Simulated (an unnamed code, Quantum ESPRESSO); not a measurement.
System: KMgH3, space group Pm-3m.

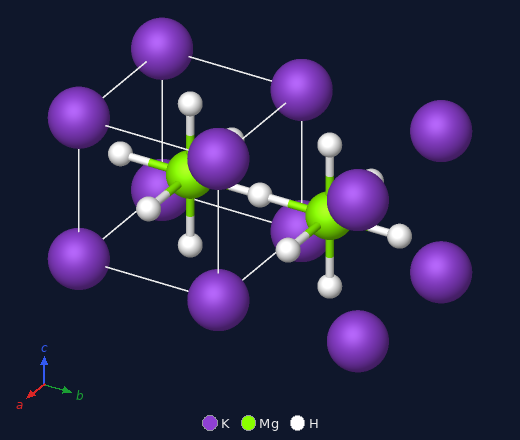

The structure (potassium purple, magnesium green, hydrogen white). 1×2×1 cells are drawn. Some periodic images of atoms are drawn too.

Symmetry: Pm-3m, No. 221, cubic system. The conventional cell has a = 3.906 Å, b = 3.906 Å, c = 3.906 Å, α = 90.00°, β = 90.00°, γ = 90.00°. Nearest to K lie 12 H at 2.76 Å. Mg has 6 H at 1.95 Å nearest. Nearest to H lie 2 Mg at 1.95 Å and 8 H at 2.76 Å and 4 K at 2.76 Å. Farther neighbours are not listed.

```cif
data_structure
_symmetry_space_group_name_H-M 'P 1'
_symmetry_Int_Tables_number 1
_cell_length_a 3.9060
_cell_length_b 3.9060
_cell_length_c 3.9060
_cell_angle_alpha 90.000
_cell_angle_beta 90.000
_cell_angle_gamma 90.000
_cell_volume 59.59
loop_
_atom_site_label
_atom_site_type_symbol
_atom_site_fract_x
_atom_site_fract_y
_atom_site_fract_z
_atom_site_occupancy
K1 K 0.00000 0.00000 0.00000 1
Mg2 Mg 0.50000 0.50000 0.50000 1
H3 H 0.00000 0.50000 0.50000 1
H4 H 0.50000 0.00000 0.50000 1
H5 H 0.50000 0.50000 0.00000 1
```

Method: DFT LDA, scalar-relativistic, plane waves, GBRV ultrasoft pseudopotentials (Quantum ESPRESSO 7.5). Settings: cutoff 45 Ry, 6×6×6 k-mesh, fixed occupations, response threshold 1.00e-18, field response on, 2×2×2 q-mesh.

Give the Born charge (rows field, columns displacement), before the sum rule at this level of theory.

Neutrality makes the Born charges add up to zero, which they do to 0.01 e. The most electronegative element, H, alone carries negative charge. Symmetry leaves 3 kinds of site among the 5 atoms, and equivalent atoms share their principal values. Mean Born charge (rows field, columns displacement), before the sum rule: K1 0.94, Mg2 1.83, H3 -0.93 e.

Born charge (rows field, columns displacement), before the sum rule (e), principal values of the symmetric part by kind of site:

| atom | atoms with these values | low | middle | high | mean |
| --- | --- | --- | --- | --- | --- |
| K1 | 1 | 0.94 | 0.94 | 0.94 | 0.94 |
| Mg2 | 1 | 1.83 | 1.83 | 1.83 | 1.83 |
| H3 | 3 | -1.18 | -0.80 | -0.80 | -0.93 |

In full for K1:

```
0.94 0.00 0.00
0.00 0.94 0.00
0.00 0.00 0.94
```

Wall times in the study that this comes from, which may hold more runs than are used here (LDA, KMgH3, 5 atoms, k-mesh 6×6×6, cutoff 45 Ry), all on 4 MPI ranks of Arm Neoverse V2, shared host:

| program | run | q-mesh | wall time |
| --- | --- | --- | --- |
| Quantum ESPRESSO's pw.x | SCF | – | 4.7 s |
| Quantum ESPRESSO's ph.x | phonons by linear response | 2×2×2 | 7.9 min |

Each time is that of one step. Some steps read the files of earlier runs, which need not all be listed here.

[Host names and launcher messages were left out of these logs when they were recorded.]

[Logs are printed without paths, hosts, clocks, repeated set-up lines and the standing remarks that a program may print on its own settings, such as how far it seeks lower states.]

[Hosts, paths, dates, database ids (printed as entryN), source tags and the programs' standing remarks are cut or masked in the printed files.]
